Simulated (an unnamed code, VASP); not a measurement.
# Cross-check of CaF2 (Fluorite) between VASP and the unnamed code

One calculation is typed for both programs; each brings its own data sets and cutoff. How far apart do they land?

Program: the unnamed code. Level of theory: plane waves, with VASP 6.6.1 beside it; single point at PBEsol. Results are calculated unless marked as measured.

**1. Set-up**

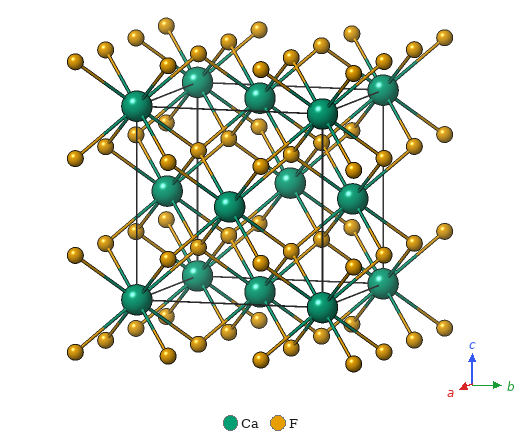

The starting structure, seen slightly off an axis (calcium teal, fluorine orange). This picture shows the conventional cell, with its axes. Some periodic images of atoms are drawn too.

**2. The unnamed code: single point, PBEsol**

The unnamed code runs on its default PAW (the set named soft_2) files.

With cell and atoms fixed, the geometry can't cause a difference; cores, projectors, grids and the points listed under the comparison can.

File input.yaml:

```yaml
crystal:
  lattice:
    - [0.0, 2.731, 2.731]
    - [2.731, 0.0, 2.731]
    - [2.731, 2.731, 0.0]
  atoms:
    - { symbol: Ca, position: [0.0, 0.0, 0.0] }
    - { symbol: F, position: [0.75, 0.75, 0.75] }
    - { symbol: F, position: [0.25, 0.25, 0.25] }
hamiltonian:
  xc: pbesol
  pseudopotentials: { kind: paw }
kpoints:
  mp_grid: { grid: [8, 8, 8] }
scf:
  occupations: { method: gaussian, width: 0.05 }
  n_extra_bands: 4
output:
  forces: true
  stress: true
  eigenvalues: true
```

The run is started by

```sh
$ dft run input.yaml --threads 2 --pin off --max-ram 4608MiB --backend cpu --events-out ev --progress --plain --runs-dir out
```

Numbers of over 12 decimals in the logs are rounded to 6 here.

The log of the run:

```text
scf.n_extra_bands = 4 over 12 filled bands (N_el = 24.0): the run solves 16 bands
Engine: dft, aarch64-unknown-linux-gnu
Pseudopotentials: kind: paw
Pseudopotential: Ca, paw, valence charge 10, recommended cutoff 420 eV (normal), Ca.paw
Pseudopotential: F, paw, valence charge 7, recommended cutoff 420 eV (normal), F.paw
Functional definition: PBEsol
  exchange = pbesol_x
  correlation = pbesol_c
Crystal: 3 atoms, lattice volume = 40.738 Å³
Basis set: ecut = 420 eV, 821 PW (Γ), exchange–correlation on 54×54×54 points (8 copies of the dense FFT grid, shifted against one another)
Bands: 16, of which v1, the nominal top of the filled ones, is band 12 counted from 1 (11 counted from 0)
Symmetry: 48 space group operations
Space group: Fm-3m (ITA 225), of the structure as read, at distance tolerance 3.4e-5 Å
k-points: 29 of 512
Non-local potential: Ca, projectors of the file, l = 0: 3, l = 1: 2, l = 2: 2
Non-local potential: F, projectors of the file, l = 0: 2, l = 1: 2, l = 2: 1
PAW form: soft (Blöchl's): semilocal exchange-correlation on the pseudo side does not see the compensation charge
PAW frozen core: Ca, regenerated for the run's functional, and the local potential with it (the file was generated under x = pbe(κ = 0.804, μ = 0.219515), c = pbe(β = 0.066725))
PAW frozen core: F, regenerated for the run's functional, and the local potential with it (the file was generated under x = pbe(κ = 0.804, μ = 0.219515), c = pbe(β = 0.066725))
PAW one-centre angular grid: Ca, 110 points (default); XC on 64 Gauss nodes
PAW one-centre angular grid: F, 110 points (default); XC on 64 Gauss nodes
Initial density: superposition of atomic densities (neutral atoms: chi_scale 0, normalization atom), corrected by the library's trained network
Initial wavefunctions: pseudopotential atomic-orbital guess
Functional: x = pbesol(κ = 0.804, μ = 0.123457), c = pbesol(β = 0.046)
SCF iter   1: F=—  HF=-3400.897146 eV  |F-HF|=—  |Δ(HF+E_count)|=         —  Δρ=1.36e-2  dr2=4.71e-2  ethr=1.77e-3  ⟨swp⟩=6.8  Hψ=2851  notcnv=0
preconditioner: auto → none  [insulator: Δε(μ)=6.947 eV  Ē_g=18.213 eV  σ=0.050 eV  W_gap=1.00  n_scr=14 (ndim 8)  ℏωp=27.3 eV  f_vac=0.118  D(μ)=0.00/eV (n_scr^D=0)  ε∞_Penn≈3.2]
SCF iter   2: F=—  HF=-3400.884400 eV  |F-HF|=—  |Δ(HF+E_count)|=   1.27e-2  Δρ=5.96e-3  dr2=7.90e-3  ethr=1.96e-4  ⟨swp⟩=2.0  Hψ=1128  notcnv=0
SCF iter   3: F=—  HF=-3400.882003 eV  |F-HF|=—  |Δ(HF+E_count)|=   2.40e-3  Δρ=7.64e-4  dr2=1.64e-4  ethr=3.29e-5  ⟨swp⟩=2.0  Hψ=788  notcnv=0
SCF iter   4: F=—  HF=-3400.882024 eV  |F-HF|=—  |Δ(HF+E_count)|=   2.18e-5  Δρ=2.64e-4  dr2=8.19e-6  ethr=6.83e-7  ⟨swp⟩=2.8  Hψ=806  notcnv=0
SCF iter   5: F=—  HF=-3400.881883 eV  |F-HF|=—  |Δ(HF+E_count)|=   1.41e-4  Δρ=4.21e-5  dr2=5.32e-7  ethr=3.41e-8  ⟨swp⟩=2.0  Hψ=725  notcnv=0
SCF iter   6: F=-3400.881883 eV  HF=-3400.881883 eV  |F-HF|=2.23e-9  |Δ(HF+E_count)|=   4.21e-8  Δρ=5.52e-6  dr2=7.45e-9  ethr=4.17e-10  ⟨swp⟩=5.0  Hψ=2170  notcnv=0
SCF 1 converged in 6 iterations: F = -3400.881883 eV  dr2 = 7.45e-9
  greatest PAW one-centre occupation: 0.996 electrons in one spin orbital (limit 2), on the Ca atom at site 0 (counted from 0), in its partial waves of l = 0
SCF converged after 6 iterations
Free energy (F): -3400.881883 eV
Harris-Foulkes:  -3400.881883 eV  (|F-HF|=2.23e-9)
Internal energy: -3400.881883 eV  (E = F + TS)
E sigma→0 (E₀):  -3400.881883 eV
Fermi energy:    6.769267 eV
--- Per-component energies (eV) ---
  E_band       = -187.795387
  E_kinetic    = 691.825060
  E_local      = -1785.434063  (includes V_loc(G=0)·N_el)
  E_nonlocal   = 211.832876
  E_hartree    = 632.796124
  E_xc         = -294.562252
  E_vxc        = -375.095332  (∫ρ·V_xc dr)
  E_paw        = -1224.156986  (= ΣΔE_a)
  E_vpaw       = -196.522515  (= ΣTr[D̂ρ^β])
  E_aug_tail   = 0.004041  (compensation charges beyond the density's cutoff)
  E_ewald      = -1633.390363
  E_core_change = 0.203680  (= ΣΔE_core)
  E_smearing   = -0.000000  (= −TS)
  E_closure    = -0.000000  (closes the sum)
  Σ components = -3400.881883   (vs F -3400.881883, Δ=0.00e0)
--- Forces (eV/Å), atoms counted from 1 ---
  atom   1  Ca    -0.00000000     0.00000000     0.00000000
  atom   2  F      0.00000000    -0.00000000     0.00000000
  atom   3  F      0.00000000    -0.00000000     0.00000000
  max |Σ_I F_I| component: 5.78e-18 eV/Å
--- Stress (GPa, compression-positive) ---
       -1.876034      -0.000000      -0.000000
        0.000000      -1.876034       0.000000
        0.000000      -0.000000      -1.876034
  P = ⅓ Tr σ = -1.8760 GPa (-18.760 kbar)
--- Band table (eV; the first three rows and the last of 29) ---
  k-point 0: bands = [... 8 lower, 1.0729, 2.9547, 2.9547, 2.9547, 10.3265, 12.3413, 12.3413, 14.4380]
  k-point 1: bands = [... 8 lower, 1.2028, 2.7685, 2.8814, 2.8814, 10.7298, 12.3749, 12.3749, 14.2861]
  k-point 2: bands = [... 8 lower, 1.5085, 2.3817, 2.6963, 2.6963, 11.6436, 12.4550, 12.4550, 14.0363]
  k-point 28: bands = [... 8 lower, 2.1568, 2.1568, 2.9292, 3.1206, 11.5718, 12.9402, 13.1100, 13.1100]
```

Run time: 0.59 s. Hardware: 2 threads of Arm Neoverse V2, shared host; peak memory 0.28 GiB; 1.1 s of CPU time.

The run ends at a pressure of -1.88 GPa.

**3. VASP: single point, PBEsol**

The same cell, functional, mesh and smearing now go to VASP, with its own data sets and cutoff.

Lines of VASP's logs that name or quote its potential files are left out.

File INCAR:

```
SYSTEM = CaF2
PREC = Accurate
ENCUT = 520
EDIFF = 1E-05
NELM = 100
ISMEAR = 0
SIGMA = 0.05
LREAL = .FALSE.
ALGO = Normal
GGA = PS
NBANDS = 18
LORBIT = 11
LWAVE = .FALSE.
LCHARG = .FALSE.
KPAR = 2
```

File POSCAR:

```
CaF2
1.0
    0.0000000000      2.7310000000      2.7310000000
    2.7310000000      0.0000000000      2.7310000000
    2.7310000000      2.7310000000      0.0000000000
Ca F
1 2
Direct
    0.0000000000      0.0000000000      0.0000000000
    0.7500000000      0.7500000000      0.7500000000
    0.2500000000      0.2500000000      0.2500000000
```

File KPOINTS:

```
Automatic mesh
0
Gamma
8 8 8
0 0 0
```

The projector-augmented-wave data sets are Ca_sv and F (PBE family, release 64).

The run is started by

```sh
$ mpirun -np 2 vasp_std
```

The log of the run:

```text
[banner, memory and clock lines left out]
running    2 mpi-ranks, on    1 nodes
 distrk:  each k-point on    1 cores,    2 groups
 distr:  one band on    1 cores,    1 groups

 POSCAR found type information on POSCAR CaF
 POSCAR found :  2 types and       3 ions
|                                                                             |
|               ----> ADVICE to this user running VASP <----                  |
|                                                                             |
|     You enforced a specific xc type in the INCAR file but a different       |
|     [... a line on the potential file left out ...]
|     I HOPE YOU KNOW WHAT YOU ARE DOING!                                     |
|                                                                             |

 LDA part: xc-table for (Slater+PW92), standard interpolation
 POSCAR, INCAR and KPOINTS ok, starting setup
 FFT: planning ... GRIDC
 FFT: planning ... GRID_SOFT
 FFT: planning ... GRID
 WAVECAR not read
 entering main loop
       N       E                     dE             d eps       ncg     rms          rms(c)
DAV:   1     0.217004375367E+03    0.21700E+03   -0.13726E+04  1044   0.135E+03
DAV:   2    -0.784293710403E+01   -0.22485E+03   -0.21914E+03  1282   0.359E+02
DAV:   3    -0.186190299505E+02   -0.10776E+02   -0.10733E+02  1158   0.843E+01
DAV:   4    -0.189804703181E+02   -0.36144E+00   -0.36119E+00  1690   0.123E+01
DAV:   5    -0.189839298999E+02   -0.34596E-02   -0.34594E-02  1186   0.127E+00    0.739E+00
DAV:   6    -0.178962329019E+02    0.10877E+01   -0.48915E+00  1092   0.154E+01    0.306E+00
DAV:   7    -0.178847560046E+02    0.11477E-01   -0.13346E-01  1250   0.345E+00    0.166E+00
DAV:   8    -0.178942192239E+02   -0.94632E-02   -0.32326E-02  1296   0.203E+00    0.177E-01
DAV:   9    -0.178974588511E+02   -0.32396E-02   -0.75464E-03  1324   0.603E-01    0.140E-01
DAV:  10    -0.178981279553E+02   -0.66910E-03   -0.15033E-03  1120   0.323E-01    0.163E-02
DAV:  11    -0.178981366763E+02   -0.87210E-05   -0.45447E-05  1440   0.570E-02
   1 F= -.17898137E+02 E0= -.17898137E+02  d E =-.396464E-19
```

OUTCAR, selected parts (step 3):

```text
ion  position               nearest neighbor table
   1  0.000  0.000  0.000-   2 2.37   2 2.37   2 2.37   2 2.37   3 2.37   3 2.37   3 2.37   3 2.37

  LATTYP: Found a face centered cubic cell.
 ALAT       =     5.4620000000

 Subroutine GETGRP returns: Found 48 space group operations
 (whereof 48 operations were pure point group operations)

The static configuration has the point symmetry O_h .

 Found     29 irreducible k-points:

   k-points           NKPTS =     29   k-points in BZ     NKDIM =     29   number of bands    NBANDS=     18

   dimension x,y,z NGX =    30 NGY =   30 NGZ =   30
   dimension x,y,z NGXF=    60 NGYF=   60 NGZF=   60

   ENCUT  =  520.0 eV  38.22 Ry    6.18 a.u.   7.18  7.18  7.18*2*pi/ulx,y,z

   NELECT =      24.0000    total number of electrons

 k-points in reciprocal lattice and weights: Automatic mesh
   0.00000000  0.00000000  0.00000000       0.002
   0.12500000  0.00000000  0.00000000       0.016
   0.25000000  0.00000000  0.00000000       0.016
   0.37500000  0.00000000  0.00000000       0.016
   0.50000000  0.00000000  0.00000000       0.008
   0.12500000  0.12500000  0.00000000       0.012
   0.25000000  0.12500000  0.00000000       0.047
   0.37500000  0.12500000  0.00000000       0.047
   0.50000000  0.12500000  0.00000000       0.047
[...]
-0.37500000  0.50000000  0.12500000       0.023
  -0.25000000  0.50000000  0.25000000       0.012

 average (electrostatic) potential at core
       1 -45.6584       2 -76.7722       3 -76.7722

 E-fermi :  -0.7824

 k-point     1 :       0.0000    0.0000    0.0000
  band No.  band energies     occupation
    ...
      8      -3.2276      2.00000
      9      -3.2276      2.00000
     10      -1.3409      2.00000
     11      -1.3409      2.00000
     12      -1.3409      2.00000
     13       6.0066      0.00000
     14       8.0366      0.00000
     15       8.0366      0.00000
     16      10.1403      0.00000
     17      10.1403      0.00000
    ...

 k-point     2 :       0.1250    0.0000    0.0000
  band No.  band energies     occupation
    ...
      8      -3.1561      2.00000
      9      -3.0974      2.00000
     10      -1.5272      2.00000
     11      -1.4138      2.00000
     12      -1.4138      2.00000
     13       6.4104      0.00000
     14       8.0705      0.00000
     15       8.0705      0.00000
     16       9.9875      0.00000
     17      10.0996      0.00000
    ...

 k-point     3 :       0.2500    0.0000    0.0000
  band No.  band energies     occupation
    ...
      8      -2.9687      2.00000
      9      -2.7892      2.00000
     10      -1.9159      2.00000
     11      -1.5989      2.00000
     12      -1.5989      2.00000
     13       7.3263      0.00000
     14       8.1512      0.00000
     15       8.1512      0.00000
     16       9.7358      0.00000
     17      10.0012      0.00000
    ...

  Total       -0.4099058     -0.4099058     -0.4099058      0.0000000      0.0000000     -0.0000000
  in kB      -16.1212798    -16.1212798    -16.1212798      0.0000000      0.0000000     -0.0000000
  external PRESSURE =     -16.1212798 kB  Pullay stress =       0.0000000 kB

  energy-cutoff  :      520.00
  volume of cell :       40.74
      direct lattice vectors                 reciprocal lattice vectors
     0.000000000  2.731000000  2.731000000    -0.183083120  0.183083120  0.183083120
     2.731000000  0.000000000  2.731000000     0.183083120 -0.183083120  0.183083120
     2.731000000  2.731000000  0.000000000     0.183083120  0.183083120 -0.183083120

 POSITION                                       TOTAL-FORCE (eV/Angst)
 -----------------------------------------------------------------------------------
      0.00000      0.00000      0.00000        -0.000000      0.000000     -0.000000
      4.09650      4.09650      4.09650        -0.000000     -0.000000      0.000000
      1.36550      1.36550      1.36550         0.000000      0.000000     -0.000000
 -----------------------------------------------------------------------------------
    total drift:                                0.000000     -0.000000      0.000000

  FREE ENERGIE OF THE ION-ELECTRON SYSTEM (eV)
  ---------------------------------------------------
  free  energy   TOTEN  =       -17.8981366763 eV

  energy  without entropy=      -17.8981366763  energy(sigma->0) =      -17.89813668

 total charge
# of ion       s       p       d       tot
------------------------------------------
    1        2.021   5.867   0.220   8.108
    2        1.731   4.374   0.000   6.105
    3        1.731   4.374   0.000   6.105
--------------------------------------------------
tot          5.483  14.615   0.220  20.318

[... 3 further parts left out ...]
```

The run ends at a pressure of -1.61 GPa.

**4. Comparison**

Known differences besides the PAW data sets themselves: the cutoff is 420 eV in the unnamed code and 520 eV in VASP; the unnamed code makes its cores anew for this functional, VASP keeps those of its PBE data sets; VASP leaves aspherical gradient terms in its spheres out (LASPH is not set), the unnamed code keeps them. Total energies have different zeros and are not compared.

Both answers:

| quantity | unnamed code | VASP | difference |
| --- | --- | --- | --- |
| pressure (GPa) | -1.88 | -1.61 | -0.26 |
| gap on the k mesh (eV) | 7.115 | 7.089 | +0.026 |

The unnamed code's pressure holds a Pulay correction of 0.62 GPa; VASP's holds none.

**5. Summary of results**

```
difference in gap on the k mesh (single point, PBEsol) : 0.026 eV
```

In words: The difference in gap on the k mesh is 0.026 eV (single point, PBEsol), within the 0.08 eV picked in this series as the mark of a large difference. Differences of this kind measure data sets and numerical settings, not the functional's error against experiment.

[Lines on the potential files, build, host, timing and source positions are cut from VASP's logs without a mark.]

[Logs are printed without paths, hosts, clocks, repeated set-up lines and the standing remarks that a program may print on its own settings, such as how far it seeks lower states.]

[Hosts, paths, dates, database ids (printed as entryN), source tags and the programs' standing remarks are cut or masked in the printed files.]
